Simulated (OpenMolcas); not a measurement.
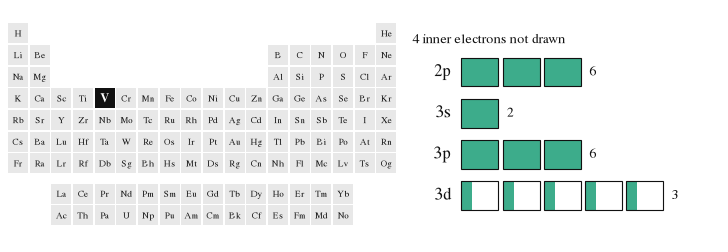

Left, the place of vanadium in the periodic table; right, the outer shells of the leading configuration of the lowest level: a box for each of the 2l + 1 orbitals, shaded by the share of the shell that is filled, with the electron count at the right.

## Multiconfigurational calculation: V²⁺ (part 1 of 2)

V²⁺, among 6 point charges of −1.3 e at 1.83 Å, octahedron (Oh), whose field is part of the energies. Computed at this level: state-averaged CASSCF, active space 3 electrons in the shell 3d, basis ANO-RCC-VTZP, DKH2 scalar Hamiltonian, spin-orbit coupling by RASSI with atomic mean-field integrals (OpenMolcas).

## Input
```
&GATEWAY
Coord
1

V 0.0 0.0 0.0
Basis=ANO-RCC-VTZP
Group=XYZ
NoMove
AngMom=0.0 0.0 0.0
AMFI
XField
3 Angstrom 0
1.830000 0.000000 0.000000 -1.300000
0.000000 1.830000 0.000000 -1.300000
0.000000 0.000000 1.830000 -1.300000
&SEWARD
&RASSCF
FileOrb=start.orb
Symmetry=1
Spin=4
nActEl=3 0 0
Inactive=3 6
Ras2=5 0
CIRoot=10 10 1
SDav=10
CIMx=300
Iter=120 100
PrWF=0.3
OrbListing=Nothing
MaxOrb=0
SupSym
1
15 4 5 6 7 8 12 13 14 15 16 17 18 19 20 21
0
LevShft=1.5
>>> COPY $Project.JobIph JOB001
&RASSCF
FileOrb=start.orb
Symmetry=1
Spin=2
nActEl=3 0 0
Inactive=3 6
Ras2=5 0
CIRoot=40 40 1
SDav=40
CIMx=300
Iter=120 100
PrWF=0.3
OrbListing=Nothing
MaxOrb=0
SupSym
1
15 4 5 6 7 8 12 13 14 15 16 17 18 19 20 21
0
LevShft=1.5
>>> COPY $Project.JobIph JOB002
&RASSI
NrOfJobIphs=2 10 40
1 2 3 4 5 6 7 8 9 10
1 2 3 4 5 6 7 8 9 10 11 12 13 14 15 16 17 18 19 20 21 22 23 24 25 26 27
28 29 30 31 32 33 34 35 36 37 38 39 40
IphNames
JOB001
JOB002
EJob
SpinOrbit
DIPRint=1.0
SOCoupling=1000.0
Subsets=2
Property=9
'ANGMOM' 1 'ANGMOM' 2 'ANGMOM' 3 'MLTPL  1' 1 'MLTPL  1' 2 'MLTPL  1' 3
'AMFI' 1 'AMFI' 2 'AMFI' 3
SOProperty=3
'ANGMOM' 1 'ANGMOM' 2 'ANGMOM' 3
```

The file start.orb holds starting orbitals from an earlier step. A driver script formed the levels outside the program, from RASSI's spin-orbit matrix and the active-space energies, averaged over the components of each term or state.

Hardware: 1 CPU thread, shared host.

## The program's output (extracts)
```
--- SEWARD ---
Basis set label: V.ANO-RCC...6S5P3D2F1G.

      Electronic valence basis set:
      ------------------
      Associated Effective Charge  23.000000 au
      Associated Actual Charge     23.000000 au
      Nuclear Model: Point charge

      Shell  nPrim  nBasis  Cartesian Spherical Contaminant
         s      21       6        X
         p      15       5        X
         d      10       3                 X
         f       6       2                 X
         g       4       1                 X
                  Relativistic Douglas-Kroll-Hess integrals:
                    - DKH order of Hamiltonian: 2
                    - DKH order of Properties : 0
                  Atomic mean-field integrals
--- RASSCF ---
Wave function specifications:
      -----------------------------

      Number of closed shell electrons          18
      Number of electrons in active shells       3
      Max number of holes in RAS1 space          0
      Max nr of electrons in RAS3 space          0
      Number of inactive orbitals                9
      Number of active orbitals                  5
      Number of secondary orbitals              45
      Spin quantum number                      1.5
      State symmetry                             1
Orbital specifications:
      -----------------------

      Symmetry species                           1   2
                                                ag  au
      Frozen orbitals                            0   0
      Inactive orbitals                          3   6
      Active orbitals                            5   0
      RAS1 orbitals                              0   0
      RAS2 orbitals                              5   0
      RAS3 orbitals                              0   0
      Secondary orbitals                        22  23
      Deleted orbitals                           0   0
      Number of basis functions                 30  29
      Number of CSFs                            10
      Number of root(s) required                10
      Iter CI   SX   CI       RASSCF       Energy    max ROT     max BLB   max BLB  Level Ln srch  Step   QN
          iter iter root      energy       change     param      element    value   shift minimum  type update
 Nr of preliminary CI iterations:   1
        1   1   10    0  -951.89323991    0.00E+00   8.21E-02    6  12 2 -1.24E-01*  0.97   0.00    SX    NO
        2   1   10    0  -951.92422419   -3.10E-02* -3.43E-02    3  11 1 -4.22E-02*  1.01   0.00    SX    NO
        3   1    9    0  -951.92895240   -4.73E-03* -2.47E-02    8  16 1  2.03E-02*  1.01   0.00    SX    NO
        4   1    9    0  -951.93085886   -1.91E-03*  1.61E-02    8  16 1  1.28E-02*  1.01   0.00    SX    NO
        5   1    8    0  -951.93173153   -8.73E-04* -2.24E-02    8  16 1  8.40E-03*  1.01   2.50    LS   YES
        6   1    8    0  -951.93238860   -6.57E-04* -1.09E-02    3  11 1  2.80E-03*  1.01   1.51    LS   YES
        7   1    8    0  -951.93247244   -8.38E-05* -2.46E-03    3  11 1  4.92E-03*  1.01   1.04    QN   YES
        8   1    8    0  -951.93250709   -3.47E-05*  3.15E-03    3  11 1  1.55E-03*  1.00   2.30    LS   YES
        9   1    8    0  -951.93252331   -1.62E-05* -1.90E-03    3  11 1 -2.76E-03*  1.00   1.01    QN   YES
       10   1    8    0  -951.93253389   -1.06E-05*  9.44E-04    3  11 1 -1.06E-03*  1.00   1.50    LS   YES
       11   1    7    0  -951.93253520   -1.32E-06*  4.72E-04    8  21 1 -6.55E-04*  1.00   1.00    QN   YES
       12   1    7    0  -951.93253669   -1.49E-06*  2.43E-04    8  21 1 -2.52E-04*  1.00   1.52    LS   YES
       13   1    6    0  -951.93253689   -1.95E-07* -7.63E-05    2  11 1  1.55E-04*  1.00   1.00    QN   YES
       14   1    5    0  -951.93253690   -1.85E-08*  1.80E-05    3   9 1 -3.70E-05   1.00   1.32    QN   YES
       15   1    4    0  -951.93253691   -2.27E-09   3.80E-06    2  11 1 -9.80E-06   1.00   1.11    QN   YES
      Convergence after 15 iterations
       16   1    4    0  -951.93253691   -6.42E-11   3.80E-06    2  11 1 -1.89E-06   1.00   1.11    QN   YES
      Natural orbitals and occupation numbers for root  1
      sym 1:   1.000000   1.000000   0.000000   1.000000  -0.000000
      Natural orbitals and occupation numbers for root  2
      sym 1:   0.027214   1.000000   0.027214   0.972786   0.972786
      Natural orbitals and occupation numbers for root  3
      sym 1:   0.994724   0.005276   1.000000   0.994724   0.005276
::    RASSCF root number  1 Total energy:   -951.99451982
::    RASSCF root number  2 Total energy:   -951.95974762
::    RASSCF root number  3 Total energy:   -951.95974762
::    RASSCF root number  4 Total energy:   -951.95974762
::    RASSCF root number  5 Total energy:   -951.93252402
::    RASSCF root number  6 Total energy:   -951.93252402
::    RASSCF root number  7 Total energy:   -951.93252402
::    RASSCF root number  8 Total energy:   -951.88467811
::    RASSCF root number  9 Total energy:   -951.88467811
::    RASSCF root number 10 Total energy:   -951.88467811
--- RASSCF ---
Wave function specifications:
      -----------------------------

      Number of closed shell electrons          18
      Number of electrons in active shells       3
      Max number of holes in RAS1 space          0
      Max nr of electrons in RAS3 space          0
      Number of inactive orbitals                9
      Number of active orbitals                  5
      Number of secondary orbitals              45
      Spin quantum number                      0.5
      State symmetry                             1
Orbital specifications:
      -----------------------

      Symmetry species                           1   2
                                                ag  au
      Frozen orbitals                            0   0
      Inactive orbitals                          3   6
      Active orbitals                            5   0
      RAS1 orbitals                              0   0
      RAS2 orbitals                              5   0
      RAS3 orbitals                              0   0
      Secondary orbitals                        22  23
      Deleted orbitals                           0   0
      Number of basis functions                 30  29
      Number of CSFs                            40
      Number of root(s) required                40
      Iter CI   SX   CI       RASSCF       Energy    max ROT     max BLB   max BLB  Level Ln srch  Step   QN
          iter iter root      energy       change     param      element    value   shift minimum  type update
 Nr of preliminary CI iterations:   1
        1   1    7    0  -951.84203007    0.00E+00  -1.34E-02    4  12 1 -9.77E-03*  0.98   0.00    SX    NO
        2   1    9    0  -951.84313204   -1.10E-03* -7.42E-03    4  12 2 -9.46E-03*  0.97   0.00    SX    NO
        3   1    9    0  -951.84354132   -4.09E-04* -5.52E-03    4  12 2 -4.45E-03*  0.96   0.00    SX    NO
        4   1    8    0  -951.84373413   -1.93E-04*  3.91E-03    4  12 2 -3.04E-03*  0.96   0.00    SX    NO
        5   1    8    0  -951.84382848   -9.44E-05* -5.70E-03    4  12 2 -2.00E-03*  0.96   2.50    LS   YES
        6   1    7    0  -951.84390659   -7.81E-05*  3.32E-03    4  12 1 -6.91E-04*  0.95   1.59    LS   YES
        7   1    7    0  -951.84391915   -1.26E-05* -5.19E-04    6  14 1  5.46E-04*  0.95   1.02    QN   YES
        8   1    7    0  -951.84392098   -1.83E-06* -6.95E-04    6  14 1  3.18E-04*  0.95   2.34    LS   YES
        9   1    6    0  -951.84392188   -8.96E-07*  2.00E-04    6  19 1  2.24E-04*  0.95   1.00    QN   YES
       10   1    6    0  -951.84392213   -2.56E-07* -2.28E-04    3  11 1  1.27E-04*  0.95   2.14    LS   YES
       11   1    6    0  -951.84392224   -1.02E-07*  5.02E-05    3  11 1  1.14E-04*  0.95   1.00    QN   YES
       12   1    5    0  -951.84392225   -1.47E-08* -6.50E-06    4  15 2 -2.22E-05   0.95   1.09    QN   YES
       13   1    4    0  -951.84392225   -6.36E-10  -1.76E-06    4  15 2 -6.45E-06   0.95   1.23    QN   YES
      Convergence after 13 iterations
       14   1    4    0  -951.84392225   -5.06E-11  -1.76E-06    3  11 1 -1.05E-06   0.95   1.23    QN   YES
      Natural orbitals and occupation numbers for root  1
      sym 1:   0.939169   0.993371   0.058307   0.016686   0.992468
      Natural orbitals and occupation numbers for root  2
      sym 1:   1.010836   0.956634   0.016686   0.058307   0.957537
      Natural orbitals and occupation numbers for root  3
      sym 1:   0.936270   0.060334   0.030387   0.994327   0.978682
::    RASSCF root number  1 Total energy:   -951.92439926
::    RASSCF root number  2 Total energy:   -951.92439926
::    RASSCF root number  3 Total energy:   -951.92082690
::    RASSCF root number  4 Total energy:   -951.92082690
::    RASSCF root number  5 Total energy:   -951.92082690
::    RASSCF root number  6 Total energy:   -951.90279040
::    RASSCF root number  7 Total energy:   -951.90103291
::    RASSCF root number  8 Total energy:   -951.90103291
::    RASSCF root number  9 Total energy:   -951.90103291
::    RASSCF root number 10 Total energy:   -951.88625278
::    RASSCF root number 11 Total energy:   -951.88625278
::    RASSCF root number 12 Total energy:   -951.88625278
::    RASSCF root number 13 Total energy:   -951.88539744
::    RASSCF root number 14 Total energy:   -951.88539744
::    RASSCF root number 15 Total energy:   -951.88539744
::    RASSCF root number 16 Total energy:   -951.88083038
::    RASSCF root number 17 Total energy:   -951.88083038
::    RASSCF root number 18 Total energy:   -951.85994823
::    RASSCF root number 19 Total energy:   -951.85994823
::    RASSCF root number 20 Total energy:   -951.85994823
::    RASSCF root number 21 Total energy:   -951.84418682
::    RASSCF root number 22 Total energy:   -951.84418682
::    RASSCF root number 23 Total energy:   -951.84418682
::    RASSCF root number 24 Total energy:   -951.83673958
::    RASSCF root number 25 Total energy:   -951.83673958
::    RASSCF root number 26 Total energy:   -951.83673958
::    RASSCF root number 27 Total energy:   -951.82227565
::    RASSCF root number 28 Total energy:   -951.81638881
::    RASSCF root number 29 Total energy:   -951.81638881
::    RASSCF root number 30 Total energy:   -951.81638881
```

(Continued in part 2.) Outcome of the run: converged.

Run time: the OpenMolcas run behind this needed 52 s (wall time) on one thread (processor not recorded).
